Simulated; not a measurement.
# The vacancy V_Sr in SrCl2 (Fm-3m) at charge +1, part 2 of 2

Wanted: the geometry of V_Sr at charge +1 in SrCl2 (Fm-3m), and the states that it brings. We take a cell of 54 host atoms with 1 Sr taken out.

Plane-wave PAW DFT, PBEsol; relaxation and single points of a defect supercell at fixed charge in a uniform background.

So far: The starting structure; Relaxing the atoms, PBEsol.

### 3. Single point

Level of this step: plane-wave PAW DFT, PBEsol; single point of a charged defect supercell on the structure relaxed with PBEsol.

The relaxed structure is kept and the sampling changed to a 2×2×2 shifted mesh. This run also reports how far each state near the gap is spread, and the spin density at the nuclei.

The sampling is now a 2×2×2 shifted mesh.

qp1_M1.point/input.yaml reads:

```yaml
crystal:
  checkpoint: "../qp1_M1.relax.run"
  host: checkpoint
total_charge: 1
basis:
  ecutwfc: 420
  xc_grid: 2
hamiltonian:
  xc: pbesol
kpoints:
  mp_grid: { grid: [2, 2, 2], shift: [0.5, 0.5, 0.5] }
magnetization:
  spin_polarized: true
  initial_magnetization: 1
  spin_locking: { lock_magnetization: hard }
scf:
  occupations: { method: fermi_dirac, width: 0.01 }
  max_iter: 100
output:
  forces: true
  eigenvalues: true
  charged_corrections:
    epsilon: 3.02
    static_epsilon: 7.8
    defect_position: [0.5, 0.333333, 0.666667]
  eigenstates: { localisation: true }
  populations: true
  efg: {}
checkpoint:
  read: "../qp1_M1.relax.run"
  write: "../qp1_M1.point.run"
  compress: false
  write_wavefunctions: false
  write_every: 100000
```

On the command line:

```sh
$ dft run input.yaml --threads 4 --pin off --max-ram 14131MiB --backend cpu --events-out ev --progress --plain --runs-dir out
```

Numbers of over 12 decimals in the logs are rounded to 6 here.

Log:

```text
[...]
crystal.checkpoint: the structure is that of <dir>, a `relax` run, at its step 5: its result, under pbesol at a charge of 1 e; 53 atoms read, 0 with a starting moment; crystal.structure_sha256 for this input is
Sr: output.efg is read without spin–orbit coupling, which moves field gradients at and beside such atoms by some per cent and up to a factor of two; PAW files take it under magnetization.noncollinear and magnetization.spin_orbit
[...]
Crystal: 53 atoms, lattice volume = 1483.219 Å³
Basis set: ecut = 420 eV, 29085 PW (Γ), exchange–correlation on 144×200×200 points (8 copies of the dense FFT grid, shifted against one another)
Bands: 264, of which v1, the nominal top of the filled ones, is band 211 counted from 1 (210 counted from 0)
Symmetry: 1 space group operations
[...]
k-points: 4 of 8 (time reversal used)
[...]
Stability of the state it starts from, as read at its close in the collinear treatment: not read negative (Ritz values of 1 − χ₀K, real part plus size of imaginary part, from 0.28 to 0.43, by its mixing steps under no symmetry); [...]
Starting moments: Σ|m| = 1 μB on 53 of 53 sites; this step starts from the density that it was given
[...]
iter 1 solved again at ethr=7.34e-6 eV; its pass at ethr=3.10e-3 eV (dr2=3.09e-2 eV) is discarded
[...]
SCF iter  25: F=-97685.245839 eV  HF=-97685.245839 eV  |F-HF|=1.78e-9  |Δ(HF+E_count)|=  8.44e-10  Δρ=2.46e-7 (↑1.36e-7 ↓2.46e-7)  dr2=2.63e-9  dr2_m=2.95e-10  M=1.000 μB ∫|m|=1.689 μB  ethr=1.00e-12  ⟨swp⟩=2.0  Hψ=3616  notcnv=0
SCF 1 converged in 25 iterations: F = -97685.245839 eV  dr2 = 2.63e-9
[...]
SCF converged after 25 iterations
[...]
Magnetization: 1.0000 μB (211.0000 up, 210.0000 down)
Absolute magnetization: 1.6875 μB (∫|ρ↑−ρ↓|, with the PAW one-centre terms)
[...]
Per-site moments (μB) at R_I (Å): [(0.000230134, 1.229857), (0.00967796, 1.227205), (0.016033, 1.231785), [... 50 left out ...]
Free energy (F): -97685.245839 eV
[...]
Internal energy: -97685.234082 eV  (E = F + TS)
E sigma→0 (E₀):  -97685.239960 eV
Entropy (-TS):   -0.011757 eV (-0.222 meV/atom)
Fermi energy:    2.853186 (↑ 2.878217, ↓ 2.853186) eV
[...]
--- Forces (eV/Å), atoms counted from 1 ---
  atom   1  Sr    -0.00216388     0.00260135    -0.00974806
  atom   2  Cl     0.00514874     0.00366431     0.00849505
  [... 2 atoms left out ...]
  atom   5  Cl    -0.01749079     0.01262255     0.01242914
  [... 1 atom left out ...]
  atom   7  Sr     0.01116752     0.00140947    -0.01523742
  atom   8  Cl     0.02056436    -0.00571309     0.01756472
  [... 4 atoms left out ...]
  atom  13  Sr     0.01133708    -0.01532254     0.00291540
  atom  14  Cl     0.02163173     0.01701589    -0.00478517
  [... 3 atoms left out ...]
  atom  18  Cl     0.01199109    -0.00090730    -0.00116602
  [... 13 atoms left out ...]
  atom  32  Cl    -0.00106527     0.00599858     0.00580575
  [... 3 atoms left out ...]
  atom  36  Cl    -0.02501181    -0.01995985     0.01349825
  [... 5 atoms left out ...]
  atom  42  Cl    -0.02633636     0.01411328    -0.01951137
  [... 1 atom left out ...]
  atom  44  Cl     0.00532026    -0.01391537    -0.01334944
  [... 9 atoms left out ...]
  max |Σ_I F_I| component: 1.57e-5 eV/Å
--- PAW observables at the nuclei: V_zz in 10²¹ V/m², potentials from the cell's mean, atoms counted from 1 ---
  [... 8 lines on atoms farther from the defect left out ...]
  atom   5  Cl V_zz =    +5.733847   η = 0.1065   by run symmetry: allowed
            electrostatic potential = -1774.465395 V   contact ρ = 24018.424425 e/Å³   contact ρ_s (e/Å³): all electrons +0.095773, valence +0.157089
  [... 2 lines on atoms farther from the defect left out ...]
  atom   7  Sr V_zz =    +0.450368   η = 0.3038   by run symmetry: allowed
[...]
atom   8  Cl V_zz =    +5.818088   η = 0.0170   by run symmetry: allowed
[...]
atom  13  Sr V_zz =    +0.449659   η = 0.3111   by run symmetry: allowed
[...]
atom  14  Cl V_zz =    +5.879579   η = 0.0166   by run symmetry: allowed
[...]
atom  18  Cl V_zz =    +5.762817   η = 0.0881   by run symmetry: allowed
[...]
atom  32  Cl V_zz =    +6.805072   η = 0.0433   by run symmetry: allowed
[...]
atom  36  Cl V_zz =    +5.930340   η = 0.0134   by run symmetry: allowed
[...]
atom  42  Cl V_zz =    +5.938097   η = 0.0148   by run symmetry: allowed
[...]
atom  44  Cl V_zz =    +6.911414   η = 0.0415   by run symmetry: allowed
[...]
--- Charged-cell corrections in eV (Makov–Payne, q = +1.000 e, ε = 3.020 of the electrons, 7.800 with the ions) ---
[...]
E_corr1          = +0.586238  (monopole, q²α_M/2εL)
  F Makov-Payne    = n/a  (the rows are of the electrons' constant alone; dft place-levels tells what screens the charge)
[...]
--- Band table (eV; the first three rows and the last of 8) ---
[...]
[... further k-points left out ...]
--- Löwdin populations: 53 sites ---
  site symbol       q [e]    m [muB]
     0     Sr      8.3587    -0.0004
     1     Cl      7.6946     0.0104
  [... 2 atoms left out ...]
     4     Cl      7.5557     0.1709
  [... 1 atom left out ...]
     6     Sr      8.3571    -0.0002
     7     Cl      7.5596     0.1137
  [... 4 atoms left out ...]
    12     Sr      8.3571    -0.0002
    13     Cl      7.5585     0.1164
  [... 3 atoms left out ...]
    17     Cl      7.5574     0.1649
  [... 13 atoms left out ...]
    31     Cl      7.5540    -0.1229
  [... 3 atoms left out ...]
    35     Cl      7.5572     0.1190
  [... 5 atoms left out ...]
    41     Cl      7.5569     0.1203
  [... 1 atom left out ...]
    43     Cl      7.5510    -0.1243
  [... 9 atoms left out ...]
  spilling = 0.008244 (of n_electrons = 421.000000)
```

Elapsed: 7.2 min, on 4 threads of Arm Neoverse V2, shared host; peak memory 7.2 GiB.

The column dr2 measures how far the density is from self-consistency, as an energy; F and HF (Harris–Foulkes) agree once it is small.

Under PBEsol at a 2×2×2 shifted mesh the largest force component on this structure is 0.03 eV/Å.

States next to the filling edge at the first k-point, on the run's own zero (eigenstates.tsv). The participation number counts the atoms that a state is spread over, of 53; bands count from 0.

| spin | band | energy (eV) | occupation | participation | largest share on | share |
| --- | --- | --- | --- | --- | --- | --- |
| down | 204 | 2.661 | 1.00 | 21.5 | Cl32 | 0.10 |
| down | 205 | 2.700 | 1.00 | 30.2 | Cl36 | 0.06 |
| down | 206 | 2.732 | 1.00 | 22.5 | Cl44 | 0.08 |
| down | 207 | 2.783 | 1.00 | 12.5 | Cl5 | 0.19 |
| down | 208 | 2.837 | 0.84 | 25.1 | Cl42 | 0.07 |
| down | 209 | 2.840 | 0.78 | 17.9 | Cl18 | 0.13 |
| down | 210 | 2.896 | 0.01 | 19.4 | Cl36 | 0.10 |
| down | 211 | 2.985 | 0.00 | 16.6 | Cl18 | 0.13 |
| down | 212 | 8.591 | 0.00 | 51.9 | Cl21 | 0.02 |
| down | 213 | 8.773 | 0.00 | 42.3 | Sr4 | 0.05 |
| down | 214 | 8.781 | 0.00 | 37.5 | Sr1 | 0.06 |
| up | 205 | 2.663 | 1.00 | 35.7 | Cl44 | 0.05 |
| up | 206 | 2.710 | 1.00 | 12.9 | Cl18 | 0.17 |
| up | 207 | 2.750 | 1.00 | 15.4 | Cl44 | 0.16 |
| up | 208 | 2.770 | 1.00 | 18.6 | Cl8 | 0.10 |
| up | 209 | 2.794 | 1.00 | 17.5 | Cl32 | 0.15 |
| up | 210 | 2.840 | 0.98 | 35.7 | Cl36 | 0.04 |
| up | 211 | 2.930 | 0.01 | 15.7 | Cl32 | 0.15 |
| up | 212 | 8.586 | 0.00 | 51.9 | Cl21 | 0.02 |
| up | 213 | 8.770 | 0.00 | 42.5 | Sr4 | 0.05 |
| up | 214 | 8.778 | 0.00 | 36.9 | Sr4 | 0.06 |
| up | 215 | 8.779 | 0.00 | 36.5 | Sr22 | 0.06 |

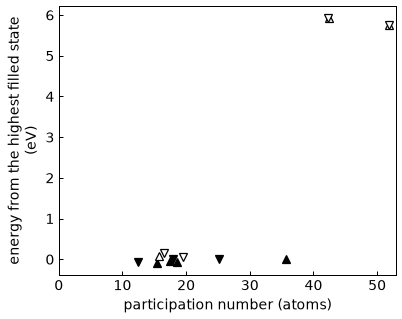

States next to the filling edge at the first k-point: energy against spread. Filled marks are occupied, open marks empty; triangles up and down are the spins.

Löwdin populations of the atoms near the centre, and their excess over far atoms of the same element, which can also hold differences between inequivalent host sites (the log counts sites from 0):

| atom | distance from the centre (Å) | electrons | excess |
| --- | --- | --- | --- |
| Cl18 | 3.03 | 7.557 | -0.123 |
| Cl5 | 3.03 | 7.556 | -0.125 |
| Cl32 | 3.04 | 7.554 | -0.126 |
| Cl36 | 3.05 | 7.557 | -0.123 |
| Cl8 | 3.05 | 7.560 | -0.121 |
| Cl42 | 3.05 | 7.557 | -0.123 |
| Cl44 | 3.05 | 7.551 | -0.129 |
| Cl14 | 3.05 | 7.558 | -0.122 |

The largest moments in the atoms' spheres: Cl5 0.15, Cl18 0.15, Cl44 -0.11, Cl32 -0.11, Cl42 0.11, Cl36 0.11 μB.

Isotropic hyperfine couplings from the contact spin densities (Fermi contact term with core polarisation, no dipolar part), the largest:

| atom | isotope | distance from the centre (Å) | contact spin density (e/Å³) | A (MHz) |
| --- | --- | --- | --- | --- |
| Cl5 | 35Cl | 3.03 | 0.0958 | 6.2 |
| Cl18 | 35Cl | 3.03 | 0.0941 | 6.1 |
| Cl32 | 35Cl | 3.04 | -0.0709 | -4.6 |
| Cl44 | 35Cl | 3.05 | -0.0703 | -4.6 |
| Cl42 | 35Cl | 3.05 | 0.0556 | 3.6 |
| Cl36 | 35Cl | 3.05 | 0.0548 | 3.6 |
| Cl14 | 35Cl | 3.05 | 0.0542 | 3.5 |
| Cl8 | 35Cl | 3.05 | 0.0527 | 3.4 |
| Cl52 | 35Cl | 5.72 | 0.0195 | 1.3 |
| Cl38 | 35Cl | 5.73 | 0.0194 | 1.3 |

From the caveats of place-levels on the PBEsol run of this state at a 2×2×2 shifted mesh, each cut to its opening words:

- charge +1 (1 μB): it parts from the run at its places by a charge that spreads by about 3.2 Å along one vector (1.4 Å or more is wide), by its potential at epsilon 3.02, taken [...]
- charge +1 (1 μB): a band-filling correction moves a carrier to the host's band edge, which changes its energy by -0.193 eV
- charge +1 (1 μB): its alignment with the host at atomic sites is doubtful: the mean over the far sites moves by +0.0578 eV from their farther parts to their nearer, more than [...]
- charge +1 (1 μB): its moments are held at its close (magnetization.spin_locking), by a field of 0.013 eV a Bohr magneton, and its energy and levels are of the state that this [...]

### 4. What came out

```json
{"charge": "+1", "total moment": "1.00 μB, locked in the input", "energy gained in the first finished relaxation of this state as set up": "0.21 eV, from the randomly displaced start", "largest displacement from the ideal sites": "0.07 Å", "atoms nearest to the centre": "Cl 3.03, Cl 3.03, Cl 3.04, Cl 3.05, Cl 3.05, Cl 3.05, Cl 3.05, Cl 3.05 Å", "states at the filling edge": "filled in part", "largest moment in an atom's sphere": "0.15 μB on Cl5; 1 other comes within a tenth of that"}
```

In words: At charge +1 the cell relaxes by 0.21 eV from its start (a figure that depends in part on that start) in its first finished relaxation; after the last one (PBEsol) atoms stand up to 0.07 Å from the ideal sites. place-levels (PBEsol) holds charge +1 at 1 μB (lowest) and 3 μB (0.02 eV over the lowest), and puts (+1/0) at 0.00 eV (with band filling) above the valence top, with a gap of 5.25 eV. The energy fell by 0.210 eV from the randomly displaced start; against the sites as typed, Cl44 ends farthest off, by 0.07 Å, once the mean shift is taken out. Against a neutral run at the same places, place-levels reads the difference in charge as wide (3.15 Å where it is widest against the cell, wide from 1.38 Å); the carrier so read can be that of either run. Under PBEsol at a 2×2×2 shifted mesh, some levels at the filling edge are filled in part, under a smearing of 0.01 eV. Under PBEsol at a 2×2×2 shifted mesh, the place-levels run that reads this state adds a band-filling term of -0.19 eV, which it does where it finds carriers beyond a band edge of the host. Keep in mind: PBEsol makes the gap too small and tends to spread out bound carriers.

[Logs are printed without paths, hosts, clocks, repeated set-up lines and the standing remarks that a program may print on its own settings, such as how far it seeks lower states.]

[Hosts, paths, dates, database ids (printed as entryN), source tags and the programs' standing remarks are cut or masked in the printed files.]

[A defect's name tells the site on which it was built; relaxed atoms can leave that site.]

[For some hosts the program warned that the k-mesh of the response run may be too coarse for force constants and the static dielectric constant; such warnings are not shown here.]
